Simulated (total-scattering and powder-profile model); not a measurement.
# The size of a CaMo₅O₈ particle from small-angle scattering

A sphere 1.6 nm across, with 180 atoms, was cut from crystalline CaMo₅O₈, and its scattering of neutrons was summed over all pairs of atoms. It lies in vacuum.

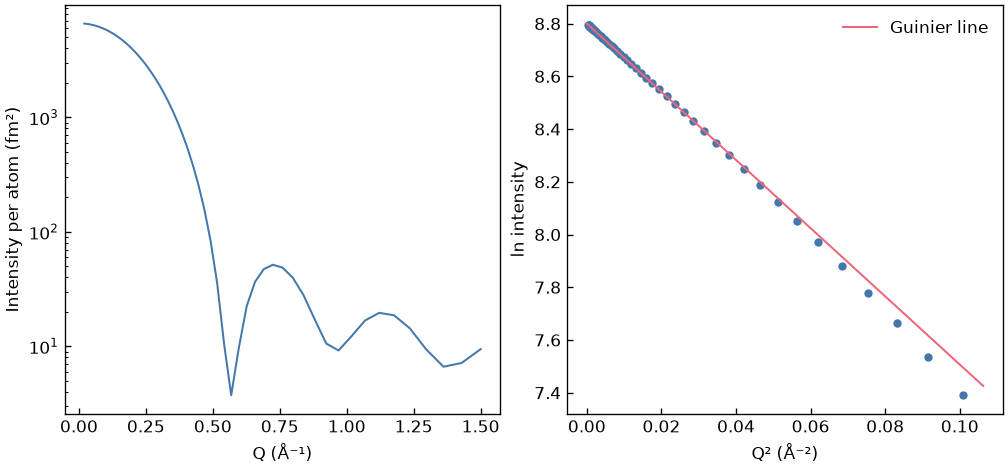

At small Q the intensity follows exp(−Q²R_g²/3). The slope of ln I against Q² is −12.9 Å², so R_g = √(3 × 12.9) = 6.2 Å; the atoms' positions give 6.1 Å. For a smooth sphere R_g = √(3/5) R, 6.2 Å for the radius of 8 Å. The first minimum, at 0.57 Å⁻¹, tells the size too: a sphere has it where QR = 4.49, so R = 7.9 Å.

Unless a measurement is named, the values are calculated.
